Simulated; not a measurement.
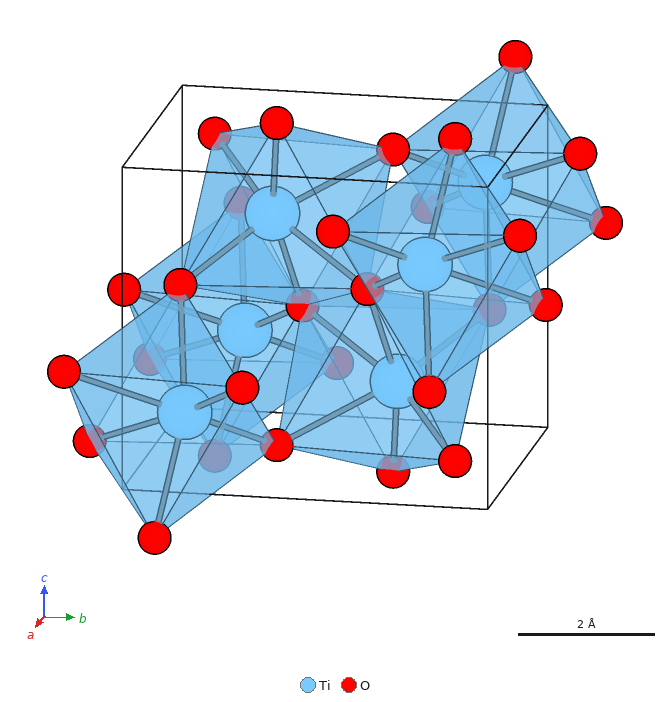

*The structure as given in the input (polyhedral view of the cell of the calculation, seen slightly off an axis; polyhedra are completed across the faces of the cell).*

## Single-point calculation, with input and output: TiO₂

System: TiO₂ (12 atoms in the cell).
Method: DFT r2SCAN, scalar-relativistic, plane waves, PAW; levels and slopes on a dense k mesh at the converged density, no spin polarisation.

The structure derives from an entry of the Crystallography Open Database. Figures and captions count atoms from 1; the log counts them from 0 in places.

The input:
```yaml
crystal:
  lattice:
    - [4.515, 0.0, 0.0]
    - [0.0, 5.497, 0.0]
    - [0.0, 0.0, 4.939]
  atoms:
    - { symbol: Ti, position: [0.0, 0.171, 0.25] }
    - { symbol: Ti, position: [0.5, 0.329, 0.75] }
    - { symbol: Ti, position: [0.0, 0.829, 0.75] }
    - { symbol: Ti, position: [0.5, 0.671, 0.25] }
    - { symbol: O, position: [0.286, 0.376, 0.412] }
    - { symbol: O, position: [0.214, 0.124, 0.912] }
    - { symbol: O, position: [0.786, 0.124, 0.588] }
    - { symbol: O, position: [0.714, 0.376, 0.088] }
    - { symbol: O, position: [0.714, 0.624, 0.588] }
    - { symbol: O, position: [0.786, 0.876, 0.088] }
    - { symbol: O, position: [0.214, 0.876, 0.412] }
    - { symbol: O, position: [0.286, 0.624, 0.912] }
basis:
  ecutwfc: 500
kpoints:
  mp_grid: { grid: [10, 8, 8] }
hamiltonian:
  xc: r2scan
  pseudopotentials: { kind: paw }
scf:
  occupations: { method: gaussian, width: 0.05 }
output:
  forces: true
  eigenvalues: true
  eigenstates:
    nscf_kmesh: { grid: [18, 14, 16] }
    top_band: c6
    de_dk: true
    localisation: true
  stress: true
checkpoint:
  write: ck
  compress: false
  write_wavefunctions: false
  write_every: 100000
```

Run as:
```bash
dft run input.yaml --threads 4 --pin off --max-ram 9216MiB --backend cpu --events-out ev --progress --plain --runs-dir out
```

Log:
```
Engine: dft, aarch64-unknown-linux-gnu
Pseudopotentials: kind: paw
Pseudopotential: Ti, paw, valence charge 12, recommended cutoff 500 eV (meta_gga), Ti.paw
Pseudopotential: O, paw, valence charge 6, recommended cutoff 500 eV (meta_gga), O.paw
Functional definition: r2SCAN
  parameter k0 = 0.174
  parameter k1 = 0.065
  parameter a1 = 4.9479
  exchange = r2scan_x(k0 = k0, k1 = k1, a1 = a1)
  correlation = r2scan_c
Crystal: 12 atoms, lattice volume = 122.581 Å³
Basis set: ecut = 500 eV, 3099 PW (Γ), exchange–correlation on 144×180×160 points (64 copies of the dense FFT grid, shifted against one another)
Bands: 60, of which v1, the nominal top of the filled ones, is band 48 counted from 1 (47 counted from 0)
Symmetry: 8 space group operations
Space group: Pbcn (ITA 60), of the structure as read, at distance tolerance 5.0e-5 Å
k-points: 150 of 640
Non-local potential: Ti, projectors of the file, l = 0: 3, l = 1: 2, l = 2: 3, l = 3: 1
Non-local potential: O, projectors of the file, l = 0: 2, l = 1: 2, l = 2: 1
PAW form: soft (Blöchl's): semilocal exchange-correlation on the pseudo side does not see the compensation charge
PAW frozen core: Ti, regenerated for the run's functional (the file was generated under x = pbe(κ = 0.804, μ = 0.2195149727645171), c = pbe(β = 0.06672455060314922))
PAW frozen core: O, regenerated for the run's functional (the file was generated under x = pbe(κ = 0.804, μ = 0.2195149727645171), c = pbe(β = 0.06672455060314922))
PAW one-centre angular grid: Ti, 590 points (default); XC on 160 Gauss nodes
PAW one-centre angular grid: O, 302 points (default); XC on 160 Gauss nodes
Initial density: superposition of atomic densities (neutral atoms: chi_scale 0, normalization atom), corrected by the library's trained network
Initial wavefunctions: pseudopotential atomic-orbital guess
Functional: x = r2scan, c = r2scan; τ floored in thin density (d = 2e-4 eV/Å³)
SCF iter   1: F=—  HF=-14584.984563 eV  |F-HF|=—  |Δ(HF+E_count)|=         —  Δρ=2.79e-2  dr2=1.11e0  dr2_τ=7.89e-1  ethr=1.77e-3  ⟨swp⟩=5.2  Hψ=34470  notcnv=0
preconditioner: auto → Resta (q_TF=auto, 2.619 Å⁻¹)  ε∞=7.3  [insulator: Δε(μ)=3.362 eV  Ē_g=10.696 eV  σ=0.050 eV  W_gap=1.00  n_scr=34 (ndim 8)  ℏωp=26.8 eV  f_vac=0.017  D(μ)=0.00/eV (n_scr^D=0)  ε∞_Penn≈7.3]
SCF iter   2: F=—  HF=-14585.038001 eV  |F-HF|=—  |Δ(HF+E_count)|=   5.34e-2  Δρ=1.27e-2  dr2=9.43e-2  dr2_τ=5.78e-2  ethr=1.15e-3  ⟨swp⟩=3.0  Hψ=18493  notcnv=0  defer=858
SCF iter   3: F=—  HF=-14585.027006 eV  |F-HF|=—  |Δ(HF+E_count)|=   1.10e-2  Δρ=4.28e-3  dr2=1.25e-2  dr2_τ=1.15e-3  ethr=9.82e-5  ⟨swp⟩=2.0  Hψ=13884  notcnv=0  defer=858
SCF iter   4: F=—  HF=-14585.026942 eV  |F-HF|=—  |Δ(HF+E_count)|=   6.42e-5  Δρ=1.24e-3  dr2=9.99e-4  dr2_τ=2.19e-4  ethr=1.30e-5  ⟨swp⟩=2.0  Hψ=12684  notcnv=0  defer=858
SCF iter   5: F=—  HF=-14585.027041 eV  |F-HF|=—  |Δ(HF+E_count)|=   9.97e-5  Δρ=1.85e-4  dr2=4.69e-5  dr2_τ=2.93e-6  ethr=1.04e-6  ⟨swp⟩=2.0  Hψ=11730  notcnv=0  defer=858
SCF iter   6: F=—  HF=-14585.027050 eV  |F-HF|=—  |Δ(HF+E_count)|=   8.53e-6  Δρ=4.03e-5  dr2=2.86e-6  dr2_τ=1.15e-7  ethr=4.88e-8  ⟨swp⟩=2.7  Hψ=13832  notcnv=0  defer=858
SCF iter   7: F=—  HF=-14585.027049 eV  |F-HF|=—  |Δ(HF+E_count)|=   1.20e-6  Δρ=1.35e-5  dr2=2.69e-7  dr2_τ=1.29e-8  ethr=2.98e-9  ⟨swp⟩=2.3  Hψ=13944  notcnv=0  defer=858
SCF iter   8: F=—  HF=-14585.027049 eV  |F-HF|=—  |Δ(HF+E_count)|=   1.88e-9  Δρ=2.58e-6  dr2=7.92e-9  dr2_τ=4.14e-10  ethr=2.80e-10  ⟨swp⟩=2.0  Hψ=11622  notcnv=0  defer=858
SCF iter   9: F=—  HF=-14585.027049 eV  |F-HF|=—  |Δ(HF+E_count)|=  4.40e-10  Δρ=5.93e-7  dr2=4.01e-10  dr2_τ=3.12e-11  ethr=8.25e-12  ⟨swp⟩=2.0  Hψ=14737  notcnv=0  defer=858
SCF iter  10: F=—  HF=-14585.027049 eV  |F-HF|=—  |Δ(HF+E_count)|=  1.35e-10  Δρ=2.09e-7  dr2=5.29e-11  dr2_τ=2.86e-12  ethr=1.00e-12  ⟨swp⟩=1.3  Hψ=9340  notcnv=0  defer=858
SCF iter  11: F=-14585.027049 eV  HF=-14585.027049 eV  |F-HF|=1.82e-12  |Δ(HF+E_count)|=  1.82e-12  Δρ=2.70e-8  dr2=1.07e-12  dr2_τ=4.56e-14  ethr=1.00e-12  ⟨swp⟩=10.9  Hψ=42508  notcnv=0
SCF 1 converged in 11 iterations: F = -14585.027049 eV  dr2 = 1.07e-12
  greatest PAW one-centre occupation: 1.000 electrons in one spin orbital (limit 2), on the Ti atom at site 3 (counted from 0), in its partial waves of l = 0
```

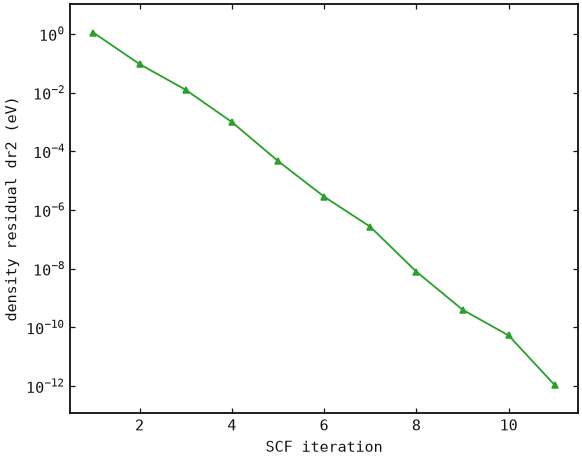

*Convergence of the self-consistent field: density residual dr2 against the SCF iteration.*

The residual falls at every step.

```
NSCF: frozen V_eff on 720 k-points
SCF converged after 11 iterations
Free energy (F): -14585.027049 eV
Harris-Foulkes:  -14585.027049 eV  (|F-HF|=1.82e-12)
Internal energy: -14585.027049 eV  (E = F + TS)
E sigma→0 (E₀):  -14585.027049 eV
Fermi energy:    10.311444 eV
--- Per-component energies (eV) ---
  E_band       = -846.763558
  E_kinetic    = 2505.223601
  E_local      = -6019.180589  (includes V_loc(G=0)·N_el)
  E_nonlocal   = 384.713837
  E_hartree    = 2287.789474
  E_xc         = -966.438170
  E_vxc        = -1387.209749  (∫ρ·V_xc dr)
  E_paw        = -5495.493624  (= ΣΔE_a)
  E_vpaw       = -996.986813  (= ΣTr[D̂ρ^β])
  E_aug_tail   = 0.008846  (compensation charges beyond the density's cutoff)
  E_vtau       = 91.088326  (kinetic-family band-sum trace: ∫τ·v_τ [+ j·A + Jᵃ·Aᵃ] dr)
  E_ewald      = -7280.381068
  E_core_change = -1.269356  (= ΣΔE_core)
  E_smearing   = -0.000000  (= −TS)
  E_closure    = 0.000000  (closes the sum)
  Σ components = -14585.027049   (vs F -14585.027049, Δ=0.00e0)
--- Forces (eV/Å), atoms counted from 1 ---
  atom   1  Ti    -0.00000000     0.04837438    -0.00000000
  atom   2  Ti     0.00000000    -0.04837438    -0.00000000
  atom   3  Ti     0.00000000    -0.04837438     0.00000000
  atom   4  Ti    -0.00000000     0.04837438     0.00000000
  atom   5  O     -0.70488171    -0.07170630     0.13496950
  atom   6  O      0.70488171     0.07170630     0.13496950
  atom   7  O     -0.70488171     0.07170630    -0.13496950
  atom   8  O      0.70488171    -0.07170630    -0.13496950
  atom   9  O      0.70488171     0.07170630    -0.13496950
  atom  10  O     -0.70488171    -0.07170630    -0.13496950
  atom  11  O      0.70488171    -0.07170630     0.13496950
  atom  12  O     -0.70488171     0.07170630     0.13496950
  max |Σ_I F_I| component: 1.11e-16 eV/Å
--- Stress (GPa, compression-positive) ---
        4.188588       0.000000       0.000000
        0.000000       0.142553       0.000000
        0.000000       0.000000       0.233317
  P = ⅓ Tr σ = 1.5215 GPa (15.215 kbar)
--- Band table (eV; the first three rows and the last of 150) ---
  k-point 0: bands = ["-49.9083", "-49.8854", "-49.8762", "-49.8714", "-25.2991", "-25.2143", "-25.1838", "-25.1318", "-25.1161", "-25.0877", "-25.0754", "-25.0425", "-25.0028", "-24.9989", "-24.9772", "-24.9677", "-10.1996", "-9.0479", "-8.8294", "-8.6886", "-8.5513", "-8.4647", "-8.2991", "-8.1307", "3.6014", "3.7440", "4.1553", "4.2751", "4.5879", "4.7331", "4.7536", "5.3777", "5.4342", "5.5346", "5.9051", "6.1043", "6.1885", "6.3793", "6.4183", "6.6477", "7.3082", "7.3855", "7.7840", "7.9976", "7.9992", "8.3659", "8.8515", "8.8951", "11.7278", "11.8423", "11.8914", "11.9105", "12.2179", "12.2741", "12.8416", "12.8753", "12.9818", "13.2130", "13.3869", "13.7995"]
  k-point 1: bands = ["-49.9069", "-49.8850", "-49.8765", "-49.8728", "-25.2884", "-25.2256", "-25.1772", "-25.1713", "-25.0783", "-25.0761", "-25.0745", "-25.0402", "-25.0098", "-25.0006", "-24.9794", "-24.9772", "-10.1426", "-9.0434", "-8.8368", "-8.7175", "-8.5214", "-8.4519", "-8.3490", "-8.1563", "3.6559", "3.8778", "4.1608", "4.2806", "4.2866", "4.6800", "4.9513", "5.0894", "5.5084", "5.5820", "6.0329", "6.1232", "6.3105", "6.3555", "6.5402", "6.5755", "7.2264", "7.5363", "7.6390", "7.9321", "8.0658", "8.2202", "8.8184", "8.8326", "11.7793", "11.8889", "11.9117", "11.9339", "12.2312", "12.2974", "12.7709", "12.8901", "13.0872", "13.2444", "13.3804", "13.8126"]
  k-point 2: bands = ["-49.9029", "-49.8840", "-49.8775", "-49.8768", "-25.2579", "-25.2461", "-25.2128", "-25.1585", "-25.0825", "-25.0487", "-25.0420", "-25.0337", "-25.0295", "-25.0053", "-24.9997", "-24.9857", "-9.9796", "-9.0623", "-8.8505", "-8.7685", "-8.4688", "-8.4551", "-8.4245", "-8.2280", "3.7736", "3.9502", "4.1438", "4.2862", "4.3013", "4.5541", "4.8195", "5.0822", "5.5417", "5.6691", "5.8951", "6.1977", "6.2533", "6.5441", "6.7848", "6.7881", "7.0236", "7.4046", "7.5757", "7.7732", "7.8241", "8.3842", "8.6958", "8.7208", "11.8921", "11.9019", "11.9226", "11.9996", "12.2752", "12.5016", "12.6988", "12.9237", "13.2120", "13.3205", "13.3288", "13.8184"]
  k-point 149: bands = ["-49.8852", "-49.8852", "-49.8852", "-49.8852", "-25.2480", "-25.2480", "-25.2480", "-25.2480", "-25.0255", "-25.0255", "-25.0255", "-25.0255", "-25.0051", "-25.0051", "-25.0051", "-25.0051", "-9.0917", "-9.0917", "-9.0917", "-9.0917", "-8.4850", "-8.4850", "-8.4850", "-8.4850", "4.0447", "4.0447", "4.0447", "4.0447", "4.7463", "4.7463", "4.7463", "4.7463", "5.8452", "5.8452", "5.8452", "5.8452", "6.8965", "6.8965", "6.8965", "6.8965", "7.4671", "7.4671", "7.4671", "7.4671", "7.8426", "7.8426", "7.8426", "7.8426", "12.2148", "12.2148", "12.2148", "12.2148", "12.5794", "12.5794", "12.5794", "12.5794", "13.0614", "13.0614", "13.0614", "13.0614"]
--- Fermi surface from the table of eigenstates not read: on its mesh, or on one of the eight of every second point, the electrons fill whole bands (an insulator's do; a metal wants a denser output.eigenstates.nscf_kmesh) ---
```

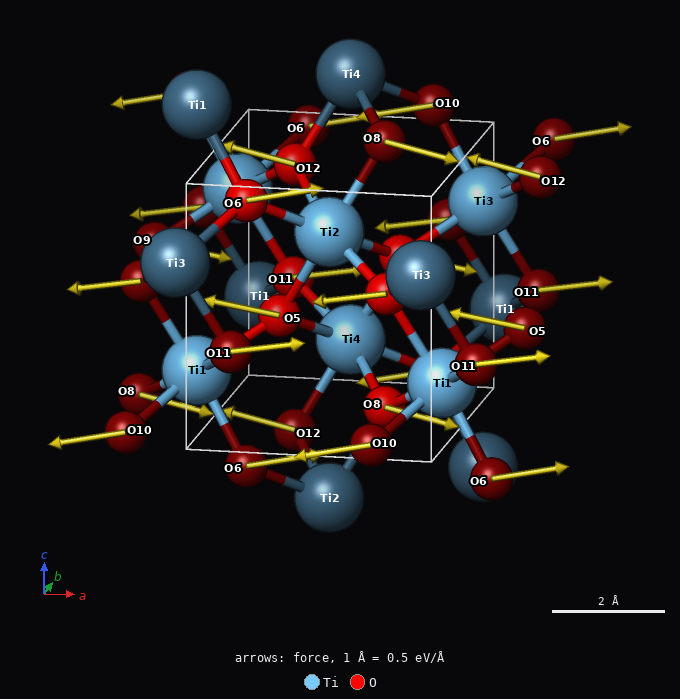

*Forces on the atoms as yellow arrows (ball-and-stick view of the cell of the calculation, seen slightly off an axis; neighbours outside the cell are drawn fainter; atoms are numbered from 1 in the order of the input); the smallest are left out.*

The largest act on all 8 O atoms (0.72 eV/Å). The geometry is not a stationary point of this energy.

Key numbers:

```json
{"quantity": "outcome", "value": "converged"}
{"quantity": "space group (tolerance 0.01 Å)", "value": "Pbcn (60)"}
{"quantity": "electrons treated", "value": "96"}
{"quantity": "free energy", "value": "−14585.0270 eV"}
{"quantity": "Fermi energy", "value": "10.311 eV"}
{"quantity": "gap on the k-point mesh", "value": "2.83 eV"}
{"quantity": "pressure", "value": "1.52 GPa"}
{"quantity": "largest force (length of the vector)", "value": "0.721 eV/Å"}
{"quantity": "hardware", "value": "4 threads of Arm Neoverse N1, 98 GiB of memory available, shared host"}
{"quantity": "wall time", "value": "5.3 min (CPU time 21 min)"}
{"quantity": "peak memory", "value": "2.8 GiB"}
```
